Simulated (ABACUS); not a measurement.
Run report: MgO, single-point calculation at one volume of an equation of state (part 1 of 2)

System: MgO (Fm-3m, 2 atoms in the cell).
Method: Kohn-Sham DFT of a periodic cell, AM05, PseudoDojo NC SR 0.4 PBEsol stringent, no spin polarisation (ABACUS 3.10.1).

The structure derives from a Materials Project entry. It belongs to a series of runs on one base structure; here: volume scaled by 1.02.

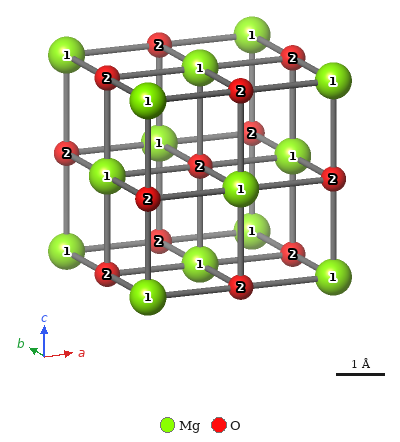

Figure 1. The structure (ball-and-stick view of the cell 4 times as large as that of the calculation, set on its symmetry axes, seen slightly off an axis; atoms are numbered from 1 in the order of the input).

Input
```
INPUT_PARAMETERS
suffix              MgO
calculation         scf
basis_type          pw
pseudo_dir          ./
symmetry            1
dft_functional      GGA_X_AM05+GGA_C_AM05
ecutwfc             92
pseudo_rcut         10
nspin               1
nbands              12
ks_solver           dav
smearing_method     fd
smearing_sigma      0.00367493
scf_thr             1e-08
scf_nmax            100
mixing_type         broyden
mixing_beta         0.7
cal_force           1
cal_stress          1
kpar                4
```

File STRU
```
ATOMIC_SPECIES
Mg 24.3050 Mg.upf
O 15.9990 O.upf

LATTICE_CONSTANT
1.8897261246

LATTICE_VECTORS
0.0000000000 2.1108892239 2.1108892239
2.1108892239 0.0000000000 2.1108892239
2.1108892239 2.1108892239 0.0000000000

ATOMIC_POSITIONS
Direct

Mg
0.0
1
0.0000000000 0.0000000000 0.0000000000 1 1 1

O
0.0
1
0.5000000000 0.5000000000 0.5000000000 1 1 1
```

File KPT
```
K_POINTS
0
Gamma
9 9 9 0 0 0
```

Command:
```bash
OMP_NUM_THREADS=1 mpirun -np 4 abacus > log
```

The program's output
```
ABACUS v3.10.1

               Atomic-orbital Based Ab-initio Computation at UStc

 ------------------------------------------------------------------------------------

 READING GENERAL INFORMATION
                           global_out_dir = OUT.MgO/
                           global_in_card = INPUT
                               pseudo_dir = ./
                              orbital_dir =
                                    DSIZE = 4
                                    GSIZE = 1

 READING UNITCELL INFORMATION
                                    ntype = 2
                  lattice constant (Bohr) = 1.88973
              lattice constant (Angstrom) = 1

 READING ATOM TYPE 1
                               atom label = Mg
                      L=0, number of zeta = 1
                      L=1, number of zeta = 1
                      L=2, number of zeta = 1
             number of atom for this type = 1

 READING ATOM TYPE 2
                               atom label = O
                      L=0, number of zeta = 1
                      L=1, number of zeta = 1
                      L=2, number of zeta = 1
             number of atom for this type = 1

                        TOTAL ATOM NUMBER = 2
DIRECT COORDINATES
    atom                   x                   y                   z     mag                  vx                  vy                  vz
taud_Mg1            0.0000000000        0.0000000000        0.0000000000  0.0000        0.0000000000        0.0000000000        0.0000000000
taud_O1            0.5000000000        0.5000000000        0.5000000000  0.0000        0.0000000000        0.0000000000        0.0000000000

                          Volume (Bohr^3) = 126.947
                             Volume (A^3) = 18.8116

 Lattice vectors: (Cartesian coordinate: in unit of a_0)
                   +0            +2.11089            +2.11089
             +2.11089                  +0            +2.11089
             +2.11089            +2.11089                  +0
 Reciprocal vectors: (Cartesian coordinate: in unit of 2 pi/a_0)
            -0.236867           +0.236867           +0.236867
            +0.236867           -0.236867           +0.236867
            +0.236867           +0.236867           -0.236867
 The esolver type has been set to : ksdft_pw

                PAO radial cut off (Bohr) = 10

 Read in pseudopotential file is Mg.upf
                     pseudopotential type = NC
          exchange-correlation functional = PBESOL
                 nonlocal core correction = 0
                        valence electrons = 10
                                     lmax = 1
                           number of zeta = 3
                     number of projectors = 4
                           L of projector = 0
                           L of projector = 0
                           L of projector = 1
                           L of projector = 1
 XC functional updated to : GGA_X_AM05+GGA_C_AM05
          exchange-correlation functional = GGA_X_AM05+GGA_C_AM05
                PAO radial cut off (Bohr) = 10

 Read in pseudopotential file is O.upf
                     pseudopotential type = NC
          exchange-correlation functional = PBESOL
                 nonlocal core correction = 1
                        valence electrons = 6
                                     lmax = 2
                           number of zeta = 2
                     number of projectors = 5
                           L of projector = 0
                           L of projector = 0
                           L of projector = 1
                           L of projector = 1
                           L of projector = 2
 XC functional updated to : GGA_X_AM05+GGA_C_AM05
          exchange-correlation functional = GGA_X_AM05+GGA_C_AM05
     initial pseudo atomic orbital number = 9

 SETUP THE ELECTRONS NUMBER
            electron number of element Mg = 10
      total electron number of element Mg = 10
             electron number of element O = 6
       total electron number of element O = 6
            AUTOSET number of electrons:  = 16
                           occupied bands = 8
                                   NBANDS = 12
                                   NLOCAL = 18

%%%%%%%%%%%%%%%%%%%%%%%%%%%%%%%%%%%%%%%%%%%%%%%%%%%%%%%%%%%%%%%%%%%%%%%%%%%%%%%%%%%%%%%%%%%%%%%%%%%%%%%%%%
 Warning: the number of valence electrons in pseudopotential > 2 for Mg: [Ne] 3s2
 Pseudopotentials with additional electrons can yield (more) accurate outcomes, but may be less efficient.
 If you're confident that your chosen pseudopotential is appropriate, you can safely ignore this warning.
%%%%%%%%%%%%%%%%%%%%%%%%%%%%%%%%%%%%%%%%%%%%%%%%%%%%%%%%%%%%%%%%%%%%%%%%%%%%%%%%%%%%%%%%%%%%%%%%%%%%%%%%%%

 SETUP THE PLANE WAVE BASIS
 energy cutoff for charge/potential (unit:Ry) = 368
            fft grid for charge/potential = [ 36, 36, 36 ]
                        fft grid division = [ 1, 1, 1 ]
        big fft grid for charge/potential = [ 36, 36, 36 ]
                                     nbxx = 46656
                                     nrxx = 46656

 SETUP PLANE WAVES FOR CHARGE/POTENTIAL
                    number of plane waves = 15089
                         number of sticks = 805

 PARALLEL PW FOR CHARGE/POTENTIAL
     PROC   COLUMNS(POT)             PW
        1            805          15089
 --------------- sum -------------------
        1            805          15089
                            number of |g| = 200
                                  max |g| = 33.2147
                                  min |g| = 0

----------- Double Check Mixing Parameters Begin ------------
mixing_type: broyden
mixing_beta: 0.7
mixing_gg0: 1
mixing_gg0_min: 0.1
mixing_ndim: 8
----------- Double Check Mixing Parameters End ------------

 LATTICE VECTORS: (CARTESIAN COORDINATE: IN UNIT OF A0)
                   +0            +2.11089            +2.11089
             +2.11089                  +0            +2.11089
             +2.11089            +2.11089                  +0
                       right hand lattice = 1
                                   NORM_A = 2.98525
                                   NORM_B = 2.98525
                                   NORM_C = 2.98525
                           ALPHA (DEGREE) = 60
                           BETA  (DEGREE) = 60
                           GAMMA (DEGREE) = 60

 The lattice vectors have been changed (STRU_SIMPLE.cif)

(for optimal symmetric configuration:)
                             BRAVAIS TYPE = 3
                     BRAVAIS LATTICE NAME = 03. Cubic F (face-centered)
                                    ibrav = 3
                                    IBRAV = 3
                                  BRAVAIS = FACE CENTERED CUBIC
                       LATTICE CONSTANT A = 4.22178
Original cell was already a primitive cell.
                        ROTATION MATRICES = 48
              PURE POINT GROUP OPERATIONS = 48
                   SPACE GROUP OPERATIONS = 48
                              POINT GROUP = O_h
               POINT GROUP IN SPACE GROUP = O_h

 SETUP K-POINTS
                                    nspin = 1
                   Input type of k points = Monkhorst-Pack(Gamma)
                                   nkstot = 729
                       right hand lattice = 1
(for reciprocal lattice: )
                             BRAVAIS TYPE = 2
                     BRAVAIS LATTICE NAME = 02. Cubic I (body-centered)
                                    ibrav = 2
                       right hand lattice = 1
(for k-lattice: )
                             BRAVAIS TYPE = 2
                     BRAVAIS LATTICE NAME = 02. Cubic I (body-centered)
                                    ibrav = 2
                       right hand lattice = 1
                        ROTATION MATRICES = 48
                               nkstot_ibz = 35
K-POINTS REDUCTION ACCORDING TO SYMMETRY
     IBZ    DIRECT_X    DIRECT_Y    DIRECT_Z  WEIGHT  ibz2bz
       1  0.00000000  0.00000000  0.00000000  0.0014       0
       2  0.11111111  0.11111111  0.11111111  0.0110       1
       3  0.22222222  0.22222222  0.22222222  0.0110       2
       4  0.33333333  0.33333333  0.33333333  0.0110       3
       5  0.44444444  0.44444444  0.44444444  0.0110       4
       6  0.11111111  0.11111111  0.00000000  0.0082      10
       7  0.22222222  0.22222222  0.11111111  0.0329      11
       8  0.33333333  0.33333333  0.22222222  0.0329      12
       9  0.44444444  0.44444444  0.33333333  0.0329      13
      10 -0.44444444  0.44444444  0.44444444  0.0329      14
      11  0.44444444  0.33333333  0.33333333  0.0329      15
      12  0.22222222  0.22222222  0.33333333  0.0329      16
      13  0.22222222  0.11111111  0.11111111  0.0165      17
      14  0.22222222  0.22222222  0.00000000  0.0082      20
      15  0.33333333  0.11111111  0.33333333  0.0329      21
      16  0.44444444  0.44444444  0.22222222  0.0329      22
      17 -0.33333333  0.44444444  0.44444444  0.0329      23
      18 -0.44444444  0.33333333  0.33333333  0.0329      24
      19  0.44444444  0.22222222  0.22222222  0.0165      25
      20  0.33333333  0.33333333  0.00000000  0.0082      30
      21  0.44444444  0.44444444  0.11111111  0.0329      31
      22 -0.22222222  0.44444444  0.44444444  0.0329      32
      23 -0.33333333  0.33333333  0.33333333  0.0165      33
      24  0.44444444  0.44444444  0.00000000  0.0082      40
      25 -0.11111111  0.44444444  0.44444444  0.0165      41
      26  0.33333333  0.11111111  0.22222222  0.0329     102
      27  0.44444444  0.33333333  0.22222222  0.0658     103
      28 -0.44444444  0.44444444  0.33333333  0.0658     104
      29  0.44444444  0.33333333  0.11111111  0.0329     112
      30 -0.44444444  0.44444444  0.22222222  0.0658     113
[... 5 further k points ...]

                               nkstot now = 35
[... K-POINTS DIRECT COORDINATES: 35 rows ...]

           k-point number in this process = 9
       minimum distributed K point number = 8
[... stars of the k points ...]

[... K-POINTS CARTESIAN COORDINATES: 9 rows ...]

[... K-POINTS DIRECT COORDINATES: 9 rows ...]

 SETUP PLANE WAVES FOR WAVE FUNCTIONS
     energy cutoff for wavefunc (unit:Ry) = 92
              fft grid for wave functions = [ 36, 36, 36 ]
                    number of plane waves = 2229
                         number of sticks = 223

 PARALLEL PW FOR WAVE FUNCTIONS
     PROC   COLUMNS(POT)             PW
        1            223           2229
 --------------- sum -------------------
        1            223           2229

 SETUP NONLOCAL PSEUDOPOTENTIALS IN PLANE WAVE BASIS
 Mg non-local projectors:
 projector 1 L=0
 projector 2 L=0
 projector 3 L=1
 projector 4 L=1
 O non-local projectors:
 projector 1 L=0
 projector 2 L=0
 projector 3 L=1
 projector 4 L=1
 projector 5 L=2
      TOTAL NUMBER OF NONLOCAL PROJECTORS = 21

 Init Non-Local PseudoPotential table :
 Init Non-Local-Pseudopotential done.

                                     npwx = 1917

 Make real space PAO into reciprocal space.
       max mesh points in Pseudopotential = 1001
     dq(describe PAO in reciprocal space) = 0.01
                                    max q = 1155

 number of pseudo atomic orbitals for Mg is 3
WARNING: norm of atomic wavefunction # 3 of atomic type Mg is 0.999803, renormalized

 number of pseudo atomic orbitals for O is 2

 -------------------------------------------
 SELF-CONSISTENT
 -------------------------------------------
                                 init_chg = atomic

 PW ALGORITHM --------------- ION=   1  ELEC=   1--------------------------------

 Density error is 0.351460187448
                          Error Threshold = 0.01
----------------------------------------------------------
     Energy           Rydberg                 eV
```
